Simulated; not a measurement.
# AlHO (singlet): one geometry, many settings at distance Al1–O2 = 1.797 Å

What do other methods and options give for AlHO (singlet) at this geometry, and how long do they take?

The runs use an electronic-structure code, Gaussian basis; the settings change from run to run.

41 further runs of the same task are left out: 24 for a known fault of the program, 12 that didn't finish, 5 set aside as unsound or not needed.

## (1) The geometry

The geometry derives from a PBE0/def2-TZVP stationary point (not a proven minimum). One bond is set to the value named and the two fragments are kept rigid.

3 atoms, charge 0, spin multiplicity 1.

Atoms are counted from 1 here; the program's logs count them from 0.

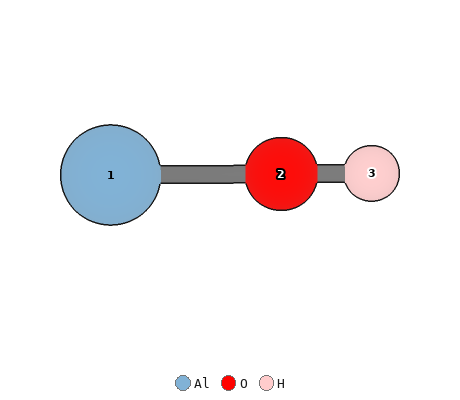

The geometry (aluminium light blue, oxygen red, hydrogen pink); atoms are numbered from 1 in the order of the file.

Geometry (Å):

```
Al    0.0000    0.0000    1.5147
O     0.0000    0.0000   -0.2823
H     0.0000    0.0000   -1.2324
```

## (2) HF/aug-cc-pVDZ

The input, in.yaml:

```yaml
crystal:
  periodic: [false, false, false]
  atoms:
    - {symbol: Al, position_ang: [0.000000, 0.000000, 1.514679]}
    - {symbol: O, position_ang: [0.000000, 0.000000, -0.282321]}
    - {symbol: H, position_ang: [0.000000, 0.000000, -1.232357]}
basis:
  gaussian: {orbitals: aug-cc-pVDZ}
magnetization: {spin_polarized: true, initial_magnetization: 0}
hamiltonian: {xc: hf}
output: {forces: true, orbitals: {seedname: orbitals}}
```

Command:

```
> dft run in.yaml --threads 1 --pin off --events-out ev --progress --plain --max-ram 2393MiB
```

Output:

```text
Functional definition: HF
  name "HF"
  cite "Fock, Z. Phys. 61, 126 (1930) doi:10.1007/BF01340294"
  parent pbe
  exchange = exact_x
  correlation = 0
575 factors; integrals over basis functions are off by at most 8.4e-4 eV
mean field evaluation 1: about -8633.5212 eV, gradient 3.0e1 eV
mean field evaluation 2: about -8633.5215 eV, gradient 3.0e1 eV
mean field evaluation 4: about -8637.2509 eV, gradient 1.5e0 eV
mean field evaluation 8: about -8637.2792 eV, gradient 1.1e-4 eV
mean field evaluation 16: about -8637.2080 eV, gradient 6.3e-1 eV
mean field evaluation 32: about -8634.9757 eV, gradient 2.5e1 eV
mean field -8637.27922000 eV, -317.4141567770 hartree, gradient 1.5e-5 eV, S^2 0.000000; 0 other end points of the search recorded, 0 dependent functions left out
the calculation of the forces begins
reference -8637.27922000 eV, -317.4141567770 hartree; 11, 11 occupied and 48, 48 virtual orbitals, 575 factors
Total energy: -8637.27922000 eV, -317.4141567770 hartree
Atom 0 at     0.000000     0.000000     1.514679 Å, force     0.000000     0.000000    -2.182233 eV/Å
Atom 1 at     0.000000     0.000000    -0.282321 Å, force     0.000000     0.000000     1.264185 eV/Å
Atom 2 at     0.000000     0.000000    -1.232357 Å, force    -0.000000    -0.000000     0.918048 eV/Å
Dipole moment:    -0.000000    -0.000000    -0.050350 e Å
```

Wall time 0.72 s (1 thread of Arm Neoverse V1, shared host).

From the report: ⟨S²⟩ of the determinant 0.000 (pure singlet: 0.00).

## (3) MRCISD+Q(relaxed)(2,3)/6-31G

The input, in.yaml:

```yaml
crystal:
  periodic: [false, false, false]
  atoms:
    - {symbol: Al, position_ang: [0.000000, 0.000000, 1.514679]}
    - {symbol: O, position_ang: [0.000000, 0.000000, -0.282321]}
    - {symbol: H, position_ang: [0.000000, 0.000000, -1.232357]}
basis:
  gaussian: {orbitals: 6-31G, fitting: {mean_field: def2-universal-jkfit}}
hamiltonian: {pseudopotentials: {relativity: none}}
correlation: {method: fic_mrcisd_q_relaxed, electrons: outside_noble_gas, active_space: {window: {electrons: 2, orbitals: 3}, states: [{multiplicity: 1, weights: [1, 0.5, 1]}]}}
scf: {lower_state_search: off}
```

Same command.

Output, shortened:

```text
Functional definition: HF
  name "HF"
  cite "Fock, Z. Phys. 61, 126 (1930) doi:10.1007/BF01340294"
  parent pbe
[...]
223 factors; integrals over basis functions are off by at most 1.8e-2 eV
[...]
mean field -8635.69246447 eV, -317.3558445868 hartree, gradient 2.5e-6 eV, S^2 0.000000; 0 other end points of the search recorded, 0 dependent functions left out
reference -8635.69246447 eV, -317.3558445868 hartree; 11, 11 occupied and 13, 13 virtual orbitals, 223 factors
state -8635.85362981 eV, -317.3617673035 hartree
state -8630.08002843 eV, -317.1495913665 hartree
state -8630.08002843 eV, -317.1495913665 hartree
contracted CI cycle   1: correlation 0.00000000 eV, 0.0000000000 hartree, residual 1.88e1 eV
contracted CI cycle   2: correlation -3.85491363 eV, -0.1416654630 hartree, residual 3.25e0 eV
[...]
contracted CI cycle   6: correlation -3.95367061 eV, -0.1452947150 hartree, residual 4.23e-2 eV
contracted CI cycle   7: correlation -3.95371734 eV, -0.1452964325 hartree, residual 1.51e-2 eV
contracted CI cycle   8: correlation -3.95372365 eV, -0.1452966642 hartree, residual 6.32e-3 eV
contracted CI cycle   9: correlation -3.95372453 eV, -0.1452966965 hartree, residual 2.03e-3 eV
contracted CI cycle  10: correlation -3.95372461 eV, -0.1452966996 hartree, residual 5.72e-4 eV
state -8630.08002843 eV, -317.1495913665 hartree; corrected -8634.33171762 eV, -317.3058380621 hartree
state -8630.08002843 eV, -317.1495913665 hartree; corrected -8634.33171762 eV, -317.3058380621 hartree
an earlier search ended where averaged states of different weights were degenerate, so these states were given the mean of their weights and the orbitals were optimised with it
Total energy: -8636.69344652 eV, -317.3926299984 hartree
Checks for a lower state left out: stability, starts, cluster_reference, orbital_swaps, neighbouring_geometries, increment
```

Wall time 0.72 s (1 thread of Arm Neoverse V1, shared host).

From the report: 3 determinants; active occupations (of the averaged states) 1.38, 0.31, 0.31.

## (4) CISD/6-31G

The input, in.yaml:

```yaml
crystal:
  periodic: [false, false, false]
  atoms:
    - {symbol: Al, position_ang: [0.000000, 0.000000, 1.514679]}
    - {symbol: O, position_ang: [0.000000, 0.000000, -0.282321]}
    - {symbol: H, position_ang: [0.000000, 0.000000, -1.232357]}
basis:
  gaussian: {orbitals: 6-31G, fitting: {mean_field: def2-universal-jkfit}}
correlation: {active_space: {ras: {orbitals: [11, 0, 13], electrons: 22, max_holes: 2, max_particles: 2}, fixed_orbitals: true}}
```

The command is unchanged.

Output:

```text
Functional definition: HF
  name "HF"
  cite "Fock, Z. Phys. 61, 126 (1930) doi:10.1007/BF01340294"
  parent pbe
  exchange = exact_x
  correlation = 0
223 factors; integrals over basis functions are off by at most 1.8e-2 eV
mean field evaluation 1: about -8632.7096 eV, gradient 3.8e1 eV
mean field evaluation 2: about -8634.0772 eV, gradient 3.0e1 eV
mean field evaluation 4: about -8635.6916 eV, gradient 2.9e-1 eV
mean field -8635.69246449 eV, -317.3558445873 hartree, gradient 2.5e-6 eV, S^2 0.000000; 0 other end points of the search recorded, 0 dependent functions left out
reference -8635.69246449 eV, -317.3558445873 hartree; 11, 11 occupied and 13, 13 virtual orbitals, 223 factors
state -8640.01993785 eV, -317.5148763001 hartree
Total energy: -8640.01993785 eV, -317.5148763001 hartree
```

Run time: 0.93 s. Hardware: 1 thread of Arm Neoverse V1, shared host.

From the report: 8,928 determinants.

## (5) CCSD on UHF/cc-pVDZ

The input, in.yaml:

```yaml
crystal:
  periodic: [false, false, false]
  atoms:
    - {symbol: Al, position_ang: [0.000000, 0.000000, 1.514679]}
    - {symbol: O, position_ang: [0.000000, 0.000000, -0.282321]}
    - {symbol: H, position_ang: [0.000000, 0.000000, -1.232357]}
basis:
  gaussian: {orbitals: cc-pVDZ}
magnetization: {spin_polarized: true, initial_magnetization: 0}
correlation: {method: ccsd, electrons: valence}
accuracy: high
scf: {omitted_lower_state_checks: [cluster_reference]}
```

The command is unchanged.

Output, shortened:

```text
Functional definition: HF
  name "HF"
  cite "Fock, Z. Phys. 61, 126 (1930) doi:10.1007/BF01340294"
  parent pbe
[...]
694 factors; integrals over basis functions are off by at most 3.8e-9 eV
[...]
mean field -8636.92049927 eV, -317.4009740332 hartree, gradient 1.1e-8 eV, S^2 0.000000; 2 other end points of the search recorded, 0 dependent functions left out
6 core orbitals not correlated: weight in the atoms' cores, before any rotation towards them, 1.000 or more for the frozen orbitals, at most 0.000 for the correlated occupied ones
reference -8636.92049927 eV, -317.4009740332 hartree; 5, 5 occupied and 26, 26 virtual orbitals, 694 factors
second order -6.50534291 eV of doubles, -0.00000000 eV of singles
cycle   1  -6.62726561 eV  change   -1.2e-1 eV  update   9.3e-2
[...]
cycle  20  -6.94033339 eV  change   7.5e-10 eV  update  5.2e-10
Total energy: -8643.86083266 eV, -317.6560265809 hartree
Checks for a lower state left out: cluster_reference
```

Wall time 0.87 s (1 thread of Arm Neoverse V1, shared host).

From the report: ⟨S²⟩ of the determinant 0.000 (pure singlet: 0.00); correlation -6.9403 eV; T1 0.021; largest double amplitude 0.11.

## (6) HF/6-31++G**

The input, in.yaml:

```yaml
crystal:
  periodic: [false, false, false]
  atoms:
    - {symbol: Al, position_ang: [0.000000, 0.000000, 1.514679]}
    - {symbol: O, position_ang: [0.000000, 0.000000, -0.282321]}
    - {symbol: H, position_ang: [0.000000, 0.000000, -1.232357]}
basis:
  gaussian: {orbitals: "6-31++G**", fitting: {mean_field: def2-universal-jkfit}}
magnetization: {spin_polarized: true, initial_magnetization: 0}
hamiltonian: {xc: hf}
scf: {lower_state_search: off}
output: {forces: true, orbitals: {seedname: orbitals}}
```

Launched as before.

Output, shortened:

```text
Functional definition: HF
  name "HF"
  cite "Fock, Z. Phys. 61, 126 (1930) doi:10.1007/BF01340294"
  parent pbe
[...]
223 factors; integrals over basis functions are off by at most 1.1e-1 eV
[...]
mean field -8636.67440461 eV, -317.3919302212 hartree, gradient 1.6e-6 eV, S^2 0.000000; 0 other end points of the search recorded, 0 dependent functions left out
[...]
reference -8636.67440461 eV, -317.3919302212 hartree; 11, 11 occupied and 37, 37 virtual orbitals, 223 factors
Total energy: -8636.67440461 eV, -317.3919302212 hartree
Atom 0 at     0.000000     0.000000     1.514679 Å, force     0.000000    -0.000000    -2.357791 eV/Å
Atom 1 at     0.000000     0.000000    -0.282321 Å, force    -0.000000     0.000000     1.479219 eV/Å
Atom 2 at     0.000000     0.000000    -1.232357 Å, force    -0.000000    -0.000000     0.878572 eV/Å
Dipole moment:    -0.000000     0.000000    -0.062439 e Å
Checks for a lower state left out: stability, starts, cluster_reference, orbital_swaps, neighbouring_geometries, increment
```

Run time: 0.15 s. Hardware: 1 thread of Arm Neoverse V1, shared host.

From the report: ⟨S²⟩ of the determinant 0.000 (pure singlet: 0.00).

## (7) BCCD(T)/6-31G

The input, in.yaml:

```yaml
crystal:
  periodic: [false, false, false]
  atoms:
    - {symbol: Al, position_ang: [0.000000, 0.000000, 1.514679]}
    - {symbol: O, position_ang: [0.000000, 0.000000, -0.282321]}
    - {symbol: H, position_ang: [0.000000, 0.000000, -1.232357]}
basis:
  gaussian: {orbitals: 6-31G}
magnetization: {spin_polarized: false}
hamiltonian: {xc: {name: r2SCAN}}
correlation: {method: bccd_t, electrons: outside_noble_gas}
```

The command is unchanged.

Output, shortened:

```text
Functional definition: r2SCAN
  name "r2SCAN"
  cite "Furness, Kaplan, Ning, Perdew & Sun, J. Phys. Chem. Lett. 11, 8208 (2020) doi:10.1021/acs.jpclett.0c02405"
  cite "Furness, Kaplan, Ning, Perdew & Sun, J. Phys. Chem. Lett. 11, 9248 (2020) doi:10.1021/acs.jpclett.0c03077"
  parent r2scan
[...]
245 factors; integrals over basis functions are off by at most 3.0e-4 eV
[...]
mean field -8657.91014355 eV, -318.1723292333 hartree, gradient 1.4e-6 eV, S^2 0.000000; 0 other end points of the search recorded, 0 dependent functions left out
6 core orbitals not correlated: weight in the atoms' cores, before any rotation towards them, 1.000 or more for the frozen orbitals, at most 0.000 for the correlated occupied ones
reference -8635.34842441 eV, -317.3432013478 hartree; 5, 5 occupied and 13, 13 virtual orbitals, 245 factors
second order -4.62228775 eV of doubles, -0.23305203 eV of singles
cycle   1  -4.46505312 eV  change    3.8e-1 eV  update   1.2e-1
[...]
cycle   9  -4.81856282 eV  change    8.6e-7 eV  update   6.9e-6
perturbative correction -0.11048421 eV, -0.0040602197 hartree
Total energy: -8640.27747144 eV, -317.5243404849 hartree
```

Run time: 1.5 s. Hardware: 1 thread of Arm Neoverse V1, shared host.

From the report: correlation -4.9290 eV; largest double amplitude 0.10.

## (8) CCSDT(Q) on RHF/6-31G

Changes to in.yaml since step 7:

```diff
@@ -9,3 +9,4 @@
 magnetization: {spin_polarized: false}
-hamiltonian: {xc: {name: r2SCAN}}
-correlation: {method: bccd_t, electrons: outside_noble_gas}
+hamiltonian: {pseudopotentials: {relativity: scalar}}
+correlation: {method: ccsdt_q, electrons: all}
+scf: {lower_state_search: light}
```

Launched as before.

Output, shortened:

```text
Functional definition: HF
  name "HF"
  cite "Fock, Z. Phys. 61, 126 (1930) doi:10.1007/BF01340294"
  parent pbe
[...]
439 factors; integrals over basis functions are off by at most 1.0e-7 eV
[...]
mean field -8647.80667653 eV, -317.8010336687 hartree, gradient 6.0e-6 eV, S^2 0.000000; 0 other end points of the search recorded, 0 dependent functions left out
reference -8647.80667653 eV, -317.8010336687 hartree; 11, 11 occupied and 13, 13 virtual orbitals, 439 factors
second order -4.33425070 eV of doubles, -0.00000000 eV of singles
cycle   1  -4.36323037 eV  change   -2.9e-2 eV  update   1.0e-1
[...]
cycle  13  -4.74169733 eV  change   -1.1e-6 eV  update   2.7e-6
perturbative correction -0.02108651 eV, -0.0007749150 hartree
Total energy: -8652.56946037 eV, -317.9760627465 hartree
Relativity: scalar
```

Wall time 3.2 s (1 thread of Arm Neoverse V1, shared host).

From the report: correlation -4.7628 eV; T1 0.016; largest double amplitude 0.10.

## (9) CCSD/def2-SVP

The input, in.yaml:

```yaml
crystal:
  periodic: [false, false, false]
  atoms:
    - {symbol: Al, position_ang: [0.000000, 0.000000, 1.514679]}
    - {symbol: O, position_ang: [0.000000, 0.000000, -0.282321]}
    - {symbol: H, position_ang: [0.000000, 0.000000, -1.232357]}
basis:
  gaussian: {orbitals: def2-SVP, fitting: {mean_field: def2-universal-jkfit}}
magnetization: {spin_polarized: true, initial_magnetization: 0}
hamiltonian: {xc: {name: PBE0}}
correlation: {method: ccsd, electrons: all}
accuracy: high
scf: {lower_state_search: full}
```

The command is unchanged.

Output, shortened:

```text
Functional definition: PBE0
  name "PBE0"
  cite "Adamo & Barone, J. Chem. Phys. 110, 6158 (1999) doi:10.1063/1.478522"
  cite "Perdew, Burke & Ernzerhof, Phys. Rev. Lett. 77, 3865 (1996) doi:10.1103/PhysRevLett.77.3865"
  parent pbe
[...]
223 factors; integrals over basis functions are off by at most 1.7e-1 eV
[...]
mean field -8651.83632639 eV, -317.9491205694 hartree, gradient 5.2e-8 eV, S^2 0.000000; 0 other end points of the search recorded, 0 dependent functions left out
reference -8632.75172980 eV, -317.2477745809 hartree; 11, 11 occupied and 26, 26 virtual orbitals, 223 factors
second order -7.09199582 eV of doubles, -0.19988775 eV of singles
cycle   1  -7.04689063 eV  change    2.4e-1 eV  update   1.1e-1
[...]
cycle  19  -7.38363985 eV  change    2.5e-9 eV  update  9.0e-10
Total energy: -8640.13536965 eV, -317.5191183405 hartree
```

Wall time 2.6 s (1 thread of Arm Neoverse V1, shared host).

From the report: ⟨S²⟩ of the determinant 0.000 (pure singlet: 0.00); correlation -7.3836 eV; T1 0.007; largest double amplitude 0.11. The orbitals are Kohn-Sham ones, so correlation energy and T1 don't compare with those on Hartree-Fock orbitals.

## (10) CCSD(T) on RHF/6-31G

The input, in.yaml:

```yaml
crystal:
  periodic: [false, false, false]
  atoms:
    - {symbol: Al, position_ang: [0.000000, 0.000000, 1.514679]}
    - {symbol: O, position_ang: [0.000000, 0.000000, -0.282321]}
    - {symbol: H, position_ang: [0.000000, 0.000000, -1.232357]}
basis:
  gaussian: {orbitals: 6-31G}
magnetization: {spin_polarized: false}
correlation: {method: ccsd_t, electrons: outside_noble_gas}
accuracy: high
scf: {lower_state_search: light}
output: {forces: true}
```

Launched as before.

Output, shortened:

```text
Functional definition: HF
  name "HF"
  cite "Fock, Z. Phys. 61, 126 (1930) doi:10.1007/BF01340294"
  parent pbe
[...]
463 factors; integrals over basis functions are off by at most 3.7e-9 eV
[...]
mean field -8635.69321377 eV, -317.3558721229 hartree, gradient 4.5e-8 eV, S^2 0.000000; 0 other end points of the search recorded, 0 dependent functions left out
6 core orbitals not correlated: weight in the atoms' cores, before any rotation towards them, 1.000 or more for the frozen orbitals, at most 0.000 for the correlated occupied ones
reference -8635.69321377 eV, -317.3558721229 hartree; 5, 5 occupied and 13, 13 virtual orbitals, 463 factors
second order -4.20772016 eV of doubles, -0.00000000 eV of singles
cycle   1  -4.24623932 eV  change   -3.9e-2 eV  update   9.6e-2
[...]
cycle  19  -4.53476667 eV  change   4.9e-10 eV  update  8.8e-10
perturbative correction -0.08116765 eV, -0.0029828561 hartree
[...]
Total energy: -8640.30914809 eV, -317.5255045804 hartree
Atom 0 at     0.000000     0.000000     1.514679 Å, force     0.000000    -0.000000    -1.743553 eV/Å
Atom 1 at     0.000000     0.000000    -0.282321 Å, force    -0.000000    -0.000000     2.427598 eV/Å
Atom 2 at     0.000000     0.000000    -1.232357 Å, force     0.000000     0.000000    -0.684044 eV/Å
Dipole moment:    -0.000000     0.000000    -0.127357 e Å
```

It took 0.54 s on 1 thread of Arm Neoverse V1, shared host.

From the report: correlation -4.6159 eV; T1 0.024; largest double amplitude 0.10.

## (11) All runs side by side

Where basis and cores are those of an earlier FCI/6-31G run (-8640.3330 eV), and the state is the same kind, the miss against it is given.

| level | correlated | functions | energy (eV) | from FCI (meV) | time |
| --- | --- | --- | --- | --- | --- |
| HF/aug-cc-pVDZ |  | 59 | -8637.2792 |  | 0.72 s |
| MRCISD+Q(relaxed)(2,3)/6-31G (mean of several states) | outside noble gas | 24 | -8636.6934 |  | 0.72 s |
| CISD/6-31G | all | 24 | -8640.0199 |  | 0.93 s |
| CCSD on UHF/cc-pVDZ | valence | 37 | -8643.8608 |  | 0.87 s |
| HF/6-31++G** |  | 48 | -8636.6744 |  | 0.15 s |
| BCCD(T)/6-31G (on r2SCAN orbitals) | outside noble gas | 24 | -8640.2775 | 55.5 | 1.5 s |
| CCSDT(Q) on RHF/6-31G (relativity set) | all | 24 | -8652.5695 |  | 3.2 s |
| CCSD/def2-SVP (on PBE0 orbitals) | all | 37 | -8640.1354 |  | 2.6 s |
| CCSD(T) on RHF/6-31G | outside noble gas | 24 | -8640.3091 | 23.9 | 0.54 s |

## (12) What came out

| quantity | value |
| --- | --- |
| runs | 9 |
| quickest | HF/6-31++G**, 0.15 s |
| slowest | CCSDT(Q) on RHF/6-31G (relativity set), 3.2 s |

What this shows: Total energies in different bases, with other cores or another treatment of relativity can't be set against each other. CCSDT(Q) on RHF/6-31G (relativity set) took 21 times as long as HF/6-31++G**; the jobs differ in more than the method. Among the correlated runs with a miss given, it spans +24 to +56 meV. Cores frozen from Kohn-Sham orbitals shift the total energy.
